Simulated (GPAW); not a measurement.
SrTiO3 (Tausonite), treated twice.

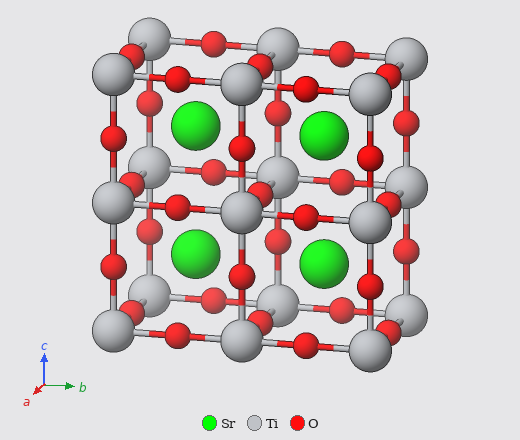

The structure (strontium green, titanium light grey, oxygen red). 1×2×2 cells are drawn. Some periodic images of atoms are drawn too.

```xyz
5
Lattice="3.9053 0.0000 0.0000 0.0000 3.9053 0.0000 0.0000 0.0000 3.9053" Properties=species:S:1:pos:R:3 pbc="T T T"
Sr    1.9526    1.9526    1.9526
Ti    0.0000    0.0000    0.0000
O     1.9526    0.0000    0.0000
O     0.0000    1.9526    0.0000
O     0.0000    0.0000    1.9526
```

The cell and positions come from the Crystallography Open Database and are kept as given unless a step says otherwise.

The first (GPAW, G0W0 on PBE, PAW, 4×4×4 mesh, 313 bands, screening to 175 eV, Godby-Needs plasmon pole) moved the gap on the mesh from 1.90 eV to 3.85 eV.

**Question.** What gap does the second give (GPAW, G0W0 on PBE, PAW, 4×4×4 mesh, 313 bands, screening to 175 eV, multipole)?

3.80 eV, that is −0.05 eV from the first. These two treatments agree here; that need not hold for other pole counts or grids.

These stock PAW sets were not made for GW.

In the G0W0 run levels were corrected at 2 k points alone, so a gap called «on the mesh» is the least over those, and an edge elsewhere would be missed.

Wall times in the study that this comes from, which may hold more runs than are used here (GPAW, PBE, SrTiO3, 5 atoms, k-mesh 4×4×4, cutoff 600 eV), all on 4 MPI ranks of Intel Xeon Platinum 8559C (Emerald Rapids), shared host:

| run | bands | screening cutoff | frequencies | wall time |
| --- | --- | --- | --- | --- |
| states at fixed density | 323 | – | – | 21 s |
| G0W0 | 313 | 175 eV | plasmon pole | 3.7 min |
| G0W0 | 313 | 175 eV | – | 8.1 min |

Each time is that of one step. Some steps read the files of earlier runs, which need not all be listed here.

[Paths, hosts, dates, memory and timing lines, banners, echoed tables and standing remarks are left out of the program output.]

[Logs are printed without paths, hosts, clocks, repeated set-up lines and the standing remarks that a program may print on its own settings, such as how far it seeks lower states.]

[Runs of the session that timed out or met a known fault of the program may be left out.]

[Hosts, paths, dates, database ids (printed as entryN), source tags and the programs' standing remarks are cut or masked in the printed files.]
